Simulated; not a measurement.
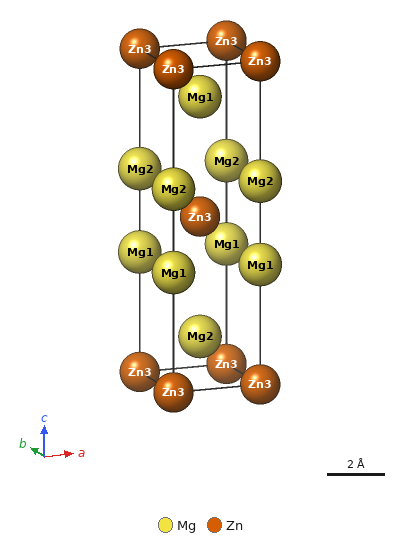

Figure 1. The starting structure (spheres-only view of the cell 2 times as large as that of the calculation, set on its symmetry axes, seen slightly off an axis; atoms are numbered from 1 in the order of the input). An atom can appear more than once, as a periodic image.

# Run report: Mg2Zn, geometry relaxation (part 1 of 2)

System: Mg2Zn (I4/mmm, 3 atoms in the cell).
Method: DFT PBEsol, scalar-relativistic, plane waves, PAW, no spin polarisation.

The structure was made by swapping elements on the sites of another compound; it need not be a known phase. It belongs to a series of runs on one base structure; here: Ba -> Mg, Hg -> Zn on all its sites, cell and atoms relaxed. Figures and captions count atoms from 1; the log counts them from 0 in places.

### The input
```yaml
crystal:
  lattice:
    - [-1.6504261475, 1.6504261475, 5.897859731]
    - [1.6504261475, -1.6504261475, 5.897859731]
    - [1.6504261475, 1.6504261475, -5.897859731]
  atoms:
    - { symbol: Mg, position: [0.3710149328, 0.3710149328, 0.0] }
    - { symbol: Mg, position: [0.6289850672, 0.6289850672, 0.0] }
    - { symbol: Zn, position: [0.0, 0.0, 0.0] }
basis:
  ecutwfc: 420
kpoints:
  mp_grid: { grid: [8, 8, 8] }
hamiltonian:
  xc: pbesol
scf:
  occupations: { method: gaussian, width: 0.1 }
output:
  forces: true
  stress: true
  eigenvalues: true
relax:
  adjacent_minimum: "off"
  f_tol: 0.05
  max_steps: 60
  cell: { stress_tol: 0.5 }
```

Run on 1 thread of Intel Xeon (Granite Rapids), 32 GiB of memory available, shared host.

Launch command:
```bash
dft run input.yaml --threads 1 --pin off --max-ram 2560MiB --backend cpu --events-out ev --progress --plain --runs-dir out
```

### The program's output
```
basis.fft_grid_basis auto: the FFT boxes are laid along the combinations [[1, 0, 1], [0, 1, 1], [0, 0, 1]] of the cell's own vectors, 3.301, 3.301 and 6.343 Å long. The dense box has 24×24×45 points. Along the cell's own vectors, as sized, it would have 45×45×45, 3.52 times as many. Of the 16 symmetry operations that the crystal satisfies within crystal.symmetry.tolerance (time reversal apart; of a slab, those that keep its plane) the dense box along the cell's own vectors carries 16, and the one as laid loses 12 of those. basis.fft_grid_basis: typed keeps the cell's own vectors: state it where this run's energies or levels are differenced outside the engine with another run's, or held beside a run that keeps those vectors.
Engine: dft, x86_64-unknown-linux-gnu
Pseudopotentials: kind: paw
Pseudopotential: Mg, paw, valence charge 10, recommended cutoff 420 eV (normal), Mg.paw
Pseudopotential: Zn, paw, valence charge 12, recommended cutoff 420 eV (normal), Zn.paw
Functional definition: PBEsol
  exchange = pbesol_x
  correlation = pbesol_c
Crystal: 3 atoms, lattice volume = 64.261 Å³
Basis set: ecut = 420 eV, 1263 PW (Γ), FFT grids on a1+a3, a2+a3, a3, exchange–correlation on 48×48×90 points (8 copies of the dense FFT grid, shifted against one another)
Bands: 20, of which v1, the nominal top of the filled ones, is band 16 counted from 1 (15 counted from 0)
Symmetry: 16 space group operations
Space group: I4/mmm (ITA 139), of the structure as read, at distance tolerance 4.0e-5 Å
k-points: 59 of 512
Non-local potential: Mg, projectors of the file, l = 0: 3, l = 1: 2, l = 2: 1
Non-local potential: Zn, projectors of the file, l = 0: 2, l = 1: 2, l = 2: 3, l = 3: 1
PAW form: soft (Blöchl's): semilocal exchange-correlation on the pseudo side does not see the compensation charge
PAW frozen core: Mg, regenerated for the run's functional, and the local potential with it (the file was generated under x = pbe(κ = 0.804, μ = 0.2195149727645171), c = pbe(β = 0.06672455060314922))
PAW frozen core: Zn, regenerated for the run's functional, and the local potential with it (the file was generated under x = pbe(κ = 0.804, μ = 0.2195149727645171), c = pbe(β = 0.06672455060314922))
PAW one-centre angular grid: Mg, 110 points (default); XC on 64 Gauss nodes
PAW one-centre angular grid: Zn, 590 points (default); XC on 64 Gauss nodes
Initial density: superposition of atomic densities (neutral atoms: chi_scale 0, normalization atom), corrected by the library's trained network
Initial wavefunctions: pseudopotential atomic-orbital guess
Functional: x = pbesol(κ = 0.804, μ = 0.12345679012345678), c = pbesol(β = 0.046)
SCF iter   1: F=—  HF=-7104.792075 eV  |F-HF|=—  |Δ(HF+E_count)|=         —  Δρ=2.28e-3  dr2=4.24e-3  ethr=1.77e-3  ⟨swp⟩=5.1  Hψ=4955  notcnv=0
preconditioner: auto → Kerker (q_TF=auto, 2.429 Å⁻¹)  [metal: Δε(μ)=0.003 eV  Ē_g=8.967 eV  σ=0.100 eV  W_gap=0.01  n_scr=12 (ndim 8)  ℏωp=18.5 eV  f_vac=0.000  D(μ)=1.93/eV (n_scr^D=12)]
SCF iter   2: F=—  HF=-7104.789661 eV  |F-HF|=—  |Δ(HF+E_count)|=   2.41e-3  Δρ=1.09e-3  dr2=1.86e-3  ethr=1.32e-5  ⟨swp⟩=2.5  Hψ=2523  notcnv=0
SCF iter   3: F=—  HF=-7104.789319 eV  |F-HF|=—  |Δ(HF+E_count)|=   3.42e-4  Δρ=5.26e-4  dr2=2.91e-4  ethr=5.82e-6  ⟨swp⟩=2.3  Hψ=1990  notcnv=0
SCF iter   4: F=—  HF=-7104.789258 eV  |F-HF|=—  |Δ(HF+E_count)|=   6.09e-5  Δρ=4.04e-4  dr2=8.68e-5  ethr=9.08e-7  ⟨swp⟩=2.0  Hψ=1594  notcnv=0
SCF iter   5: F=—  HF=-7104.789225 eV  |F-HF|=—  |Δ(HF+E_count)|=   3.26e-5  Δρ=6.17e-5  dr2=3.29e-6  ethr=2.71e-7  ⟨swp⟩=2.0  Hψ=1541  notcnv=0
SCF iter   6: F=—  HF=-7104.789224 eV  |F-HF|=—  |Δ(HF+E_count)|=   9.52e-7  Δρ=2.77e-5  dr2=3.57e-7  ethr=1.03e-8  ⟨swp⟩=2.0  Hψ=1630  notcnv=0
SCF iter   7: F=—  HF=-7104.789224 eV  |F-HF|=—  |Δ(HF+E_count)|=   8.64e-8  Δρ=1.59e-5  dr2=1.01e-7  ethr=3.13e-10  ⟨swp⟩=6.2  Hψ=5261  notcnv=0
SCF iter   8: F=-7104.789224 eV  HF=-7104.789224 eV  |F-HF|=1.08e-8  |Δ(HF+E_count)|=   3.34e-8  Δρ=4.01e-6  dr2=7.56e-9  ethr=3.13e-10  ⟨swp⟩=4.0  Hψ=3758  notcnv=0
SCF 1 converged in 8 iterations: F = -7104.789224 eV  dr2 = 7.56e-9
  greatest PAW one-centre occupation: 1.000 electrons in one spin orbital (limit 2), on the Mg atom at site 1 (counted from 0), in its partial waves of l = 0
relax step   1: F+E_penalty+E_count = -7104.78922400 eV  Δ(F+E_penalty+E_count) = +0.000e0 eV  max|allowed force component| = 7.747e-1 eV/Å  Δτ_max = 0.0000 Å  P = -1.440 GPa  Ω = 64.261 Å³  (8 SCF iters, dr2 threshold 1.00e-7 eV, accepted)
Crystal: 3 atoms, lattice volume = 59.772 Å³
Basis set: ecut = 420 eV, 1191 PW (Γ), FFT grids on a1+a3, a2+a3, a3, exchange–correlation on 48×48×90 points (8 copies of the dense FFT grid, shifted against one another)
Initial density: handed on by an earlier stage of this run
Initial wavefunctions: those handed on with the density
iter 1 solved again at ethr=7.04e-4 eV; its pass at ethr=3.10e-3 eV (dr2=2.25e-1 eV) is discarded
SCF iter   1: F=—  HF=-7105.126702 eV  |F-HF|=—  |Δ(HF+E_count)|=         —  Δρ=8.11e-3  dr2=2.25e-1  ethr=7.04e-4  ⟨swp⟩=1.0  Hψ=6584  notcnv=0
preconditioner: auto → Kerker (q_TF=auto, 2.458 Å⁻¹)  [metal: Δε(μ)=0.051 eV  Ē_g=8.921 eV  σ=0.100 eV  W_gap=0.27  n_scr=12 (ndim 8)  ℏωp=19.2 eV  f_vac=0.000  D(μ)=0.99/eV (n_scr^D=2)]
SCF iter   2: F=—  HF=-7105.097114 eV  |F-HF|=—  |Δ(HF+E_count)|=   2.96e-2  Δρ=5.76e-3  dr2=1.10e-1  ethr=7.03e-4  ⟨swp⟩=2.0  Hψ=1399  notcnv=0
SCF iter   3: F=—  HF=-7105.081002 eV  |F-HF|=—  |Δ(HF+E_count)|=   1.61e-2  Δρ=6.59e-3  dr2=3.20e-2  ethr=3.43e-4  ⟨swp⟩=2.0  Hψ=2324  notcnv=0  defer=8
SCF iter   4: F=—  HF=-7105.068017 eV  |F-HF|=—  |Δ(HF+E_count)|=   1.30e-2  Δρ=9.73e-4  dr2=3.55e-4  ethr=1.00e-4  ⟨swp⟩=2.0  Hψ=1876  notcnv=0  defer=8
SCF iter   5: F=—  HF=-7105.068001 eV  |F-HF|=—  |Δ(HF+E_count)|=   1.67e-5  Δρ=2.46e-4  dr2=1.33e-4  ethr=1.11e-6  ⟨swp⟩=2.4  Hψ=2498  notcnv=0  defer=3
SCF iter   6: F=—  HF=-7105.067963 eV  |F-HF|=—  |Δ(HF+E_count)|=   3.80e-5  Δρ=7.49e-5  dr2=2.87e-6  ethr=4.17e-7  ⟨swp⟩=1.8  Hψ=1271  notcnv=0  defer=3
SCF iter   7: F=—  HF=-7105.067965 eV  |F-HF|=—  |Δ(HF+E_count)|=   1.80e-6  Δρ=4.38e-5  dr2=1.32e-6  ethr=8.96e-9  ⟨swp⟩=2.0  Hψ=1637  notcnv=0  defer=3
SCF iter   8: F=-7105.067964 eV  HF=-7105.067964 eV  |F-HF|=1.13e-8  |Δ(HF+E_count)|=   3.66e-7  Δρ=6.64e-6  dr2=2.67e-8  ethr=9.37e-10  ⟨swp⟩=3.5  Hψ=4944  notcnv=0
SCF 2 converged in 8 iterations: F = -7105.067964 eV  dr2 = 2.67e-8
relax step   2: F+E_penalty+E_count = -7105.06796414 eV  Δ(F+E_penalty+E_count) = -2.787e-1 eV  max|allowed force component| = 3.545e-1 eV/Å  Δτ_max = 0.1947 Å  P = -1.698 GPa  Ω = 59.772 Å³  energy of the carried Pulay correction = +5.020e-4 eV  (8 SCF iters, dr2 threshold 3.00e-7 eV, accepted)
Crystal: 3 atoms, lattice volume = 54.381 Å³
Basis set: ecut = 420 eV, 1063 PW (Γ), FFT grids on a1+a3, a2+a3, a3, exchange–correlation on 48×48×90 points (8 copies of the dense FFT grid, shifted against one another)
iter 1 solved again at ethr=5.34e-4 eV; its pass at ethr=3.10e-3 eV (dr2=1.71e-1 eV) is discarded
SCF iter   1: F=—  HF=-7105.102823 eV  |F-HF|=—  |Δ(HF+E_count)|=         —  Δρ=8.02e-3  dr2=1.71e-1  ethr=5.34e-4  ⟨swp⟩=1.3  Hψ=7850  notcnv=0
preconditioner: auto → none  [insulator: Δε(μ)=0.136 eV  Ē_g=9.140 eV  σ=0.100 eV  W_gap=0.64  n_scr=12 (ndim 8)  ℏωp=20.1 eV  f_vac=0.000  D(μ)=0.80/eV (n_scr^D=2)  ε∞_Penn≈5.9]
SCF iter   2: F=—  HF=-7105.098336 eV  |F-HF|=—  |Δ(HF+E_count)|=   4.49e-3  Δρ=8.63e-3  dr2=1.40e-1  ethr=5.33e-4  ⟨swp⟩=3.1  Hψ=2069  notcnv=0
SCF iter   3: F=—  HF=-7105.063204 eV  |F-HF|=—  |Δ(HF+E_count)|=   3.51e-2  Δρ=1.49e-3  dr2=7.14e-4  ethr=4.38e-4  ⟨swp⟩=2.6  Hψ=1917  notcnv=0  defer=11
SCF iter   4: F=—  HF=-7105.063077 eV  |F-HF|=—  |Δ(HF+E_count)|=   1.26e-4  Δρ=1.01e-3  dr2=2.28e-4  ethr=2.23e-6  ⟨swp⟩=2.0  Hψ=2067  notcnv=0  defer=11
SCF iter   5: F=—  HF=-7105.063107 eV  |F-HF|=—  |Δ(HF+E_count)|=   3.02e-5  Δρ=4.47e-4  dr2=4.59e-5  ethr=7.14e-7  ⟨swp⟩=2.0  Hψ=1476  notcnv=0  defer=11
SCF iter   6: F=—  HF=-7105.063118 eV  |F-HF|=—  |Δ(HF+E_count)|=   1.08e-5  Δρ=8.78e-5  dr2=2.16e-6  ethr=1.43e-7  ⟨swp⟩=2.5  Hψ=2177  notcnv=0  defer=11
SCF iter   7: F=-7105.063119 eV  HF=-7105.063119 eV  |F-HF|=9.19e-9  |Δ(HF+E_count)|=   1.04e-6  Δρ=1.27e-5  dr2=4.58e-8  ethr=9.37e-10  ⟨swp⟩=7.9  Hψ=6622  notcnv=0
SCF 3 converged in 7 iterations: F = -7105.063119 eV  dr2 = 4.58e-8
relax step   3: F+E_penalty+E_count = -7105.06311932 eV  Δ(F+E_penalty+E_count) = +4.845e-3 eV  max|allowed force component| = 6.545e-1 eV/Å  Δτ_max = 0.1846 Å  P = +2.393 GPa  Ω = 54.381 Å³  energy of the carried Pulay correction = +1.155e-3 eV  (7 SCF iters, dr2 threshold 3.00e-7 eV, rejected (line search))
Crystal: 3 atoms, lattice volume = 57.815 Å³
Basis set: ecut = 420 eV, 1151 PW (Γ), FFT grids on a1+a3, a2+a3, a3, exchange–correlation on 48×48×90 points (8 copies of the dense FFT grid, shifted against one another)
iter 1 solved again at ethr=2.53e-4 eV; its pass at ethr=3.10e-3 eV (dr2=8.08e-2 eV) is discarded
SCF iter   1: F=—  HF=-7105.164774 eV  |F-HF|=—  |Δ(HF+E_count)|=         —  Δρ=5.22e-3  dr2=8.13e-2  ethr=2.53e-4  ⟨swp⟩=1.0  Hψ=6996  notcnv=0
preconditioner: auto → Kerker (q_TF=auto, 2.472 Å⁻¹)  [metal: Δε(μ)=0.037 eV  Ē_g=9.451 eV  σ=0.100 eV  W_gap=0.21  n_scr=12 (ndim 8)  ℏωp=19.5 eV  f_vac=0.000  D(μ)=0.79/eV (n_scr^D=2)]
SCF iter   2: F=—  HF=-7105.154247 eV  |F-HF|=—  |Δ(HF+E_count)|=   1.05e-2  Δρ=3.58e-3  dr2=4.05e-2  ethr=2.53e-4  ⟨swp⟩=1.4  Hψ=1213  notcnv=0
SCF iter   3: F=—  HF=-7105.150296 eV  |F-HF|=—  |Δ(HF+E_count)|=   3.95e-3  Δρ=4.96e-3  dr2=1.71e-2  ethr=1.27e-4  ⟨swp⟩=2.0  Hψ=2091  notcnv=0  defer=4
SCF iter   4: F=—  HF=-7105.142660 eV  |F-HF|=—  |Δ(HF+E_count)|=   7.64e-3  Δρ=5.99e-4  dr2=1.95e-4  ethr=5.34e-5  ⟨swp⟩=2.0  Hψ=2077  notcnv=0  defer=4
SCF iter   5: F=—  HF=-7105.142651 eV  |F-HF|=—  |Δ(HF+E_count)|=   8.21e-6  Δρ=4.21e-4  dr2=1.17e-4  ethr=6.09e-7  ⟨swp⟩=2.1  Hψ=2103  notcnv=0  defer=5
SCF iter   6: F=—  HF=-7105.142608 eV  |F-HF|=—  |Δ(HF+E_count)|=   4.31e-5  Δρ=8.39e-5  dr2=6.46e-6  ethr=3.64e-7  ⟨swp⟩=2.0  Hψ=1551  notcnv=0  defer=5
SCF iter   7: F=—  HF=-7105.142598 eV  |F-HF|=—  |Δ(HF+E_count)|=   1.06e-5  Δρ=2.84e-5  dr2=1.12e-6  ethr=2.02e-8  ⟨swp⟩=2.1  Hψ=1750  notcnv=0  defer=5
SCF iter   8: F=—  HF=-7105.142596 eV  |F-HF|=—  |Δ(HF+E_count)|=   1.17e-6  Δρ=1.07e-5  dr2=7.27e-8  ethr=3.51e-9  ⟨swp⟩=2.4  Hψ=2059  notcnv=0  defer=5
SCF iter   9: F=—  HF=-7105.142596 eV  |F-HF|=—  |Δ(HF+E_count)|=   2.97e-8  Δρ=2.48e-6  dr2=3.85e-9  ethr=2.27e-10  ⟨swp⟩=2.0  Hψ=1699  notcnv=0  defer=5
SCF iter  10: F=-7105.142596 eV  HF=-7105.142596 eV  |F-HF|=7.00e-11  |Δ(HF+E_count)|=  6.45e-10  Δρ=5.02e-7  dr2=1.86e-10  ethr=9.37e-12  ⟨swp⟩=5.1  Hψ=4529  notcnv=0
SCF 4 converged in 10 iterations: F = -7105.142596 eV  dr2 = 1.86e-10
relax step   4: F+E_penalty+E_count = -7105.14259644 eV  Δ(F+E_penalty+E_count) = -7.463e-2 eV  max|allowed force component| = 3.041e-2 eV/Å  Δτ_max = 0.0608 Å  P = -0.688 GPa  Ω = 57.815 Å³  energy of the carried Pulay correction = +7.324e-4 eV  (10 SCF iters, accepted)
Crystal: 3 atoms, lattice volume = 57.207 Å³
Basis set: ecut = 420 eV, 1135 PW (Γ), FFT grids on a1+a3, a2+a3, a3, exchange–correlation on 48×48×90 points (8 copies of the dense FFT grid, shifted against one another)
iter 1 solved again at ethr=3.30e-6 eV; its pass at ethr=3.10e-3 eV (dr2=1.05e-3 eV) is discarded
SCF iter   1: F=—  HF=-7105.150421 eV  |F-HF|=—  |Δ(HF+E_count)|=         —  Δρ=1.19e-3  dr2=1.01e-3  ethr=3.30e-6  ⟨swp⟩=2.9  Hψ=8294  notcnv=0
preconditioner: auto → Kerker (q_TF=auto, 2.477 Å⁻¹)  [metal: Δε(μ)=0.087 eV  Ē_g=9.280 eV  σ=0.100 eV  W_gap=0.46  n_scr=12 (ndim 8)  ℏωp=19.6 eV  f_vac=0.000  D(μ)=0.80/eV (n_scr^D=2)]
SCF iter   2: F=—  HF=-7105.150323 eV  |F-HF|=—  |Δ(HF+E_count)|=   9.87e-5  Δρ=6.06e-4  dr2=4.53e-4  ethr=3.17e-6  ⟨swp⟩=2.0  Hψ=1477  notcnv=0
SCF iter   3: F=—  HF=-7105.150295 eV  |F-HF|=—  |Δ(HF+E_count)|=   2.75e-5  Δρ=4.89e-4  dr2=1.68e-4  ethr=1.42e-6  ⟨swp⟩=2.0  Hψ=1524  notcnv=0
SCF iter   4: F=—  HF=-7105.150243 eV  |F-HF|=—  |Δ(HF+E_count)|=   5.22e-5  Δρ=1.53e-4  dr2=1.56e-5  ethr=5.26e-7  ⟨swp⟩=2.0  Hψ=1611  notcnv=0
SCF iter   5: F=—  HF=-7105.150239 eV  |F-HF|=—  |Δ(HF+E_count)|=   3.61e-6  Δρ=1.95e-5  dr2=4.58e-7  ethr=4.88e-8  ⟨swp⟩=2.2  Hψ=1482  notcnv=0
SCF iter   6: F=-7105.150239 eV  HF=-7105.150239 eV  |F-HF|=1.01e-8  |Δ(HF+E_count)|=   5.68e-8  Δρ=1.36e-5  dr2=5.96e-8  ethr=9.37e-10  ⟨swp⟩=6.9  Hψ=6376  notcnv=0
SCF 5 converged in 6 iterations: F = -7105.150239 eV  dr2 = 5.96e-8
relax step   5: F+E_penalty+E_count = -7105.15023935 eV  Δ(F+E_penalty+E_count) = -7.643e-3 eV  max|allowed force component| = 1.545e-2 eV/Å  Δτ_max = 0.0016 Å  P = -0.046 GPa  Ω = 57.207 Å³  energy of the carried Pulay correction = +8.054e-4 eV  (6 SCF iters, dr2 threshold 3.00e-7 eV, accepted)
Crystal: 3 atoms, lattice volume = 57.055 Å³
iter 1 solved again at ethr=8.15e-7 eV; its pass at ethr=3.10e-3 eV (dr2=2.61e-4 eV) is discarded
```

Cost: the PBEsol cell relaxation behind this (3 atoms in its input) took 16 s of wall time on one thread of Intel Xeon 6975P-C (Granite Rapids). The machine was shared with other jobs. The program was a development build.
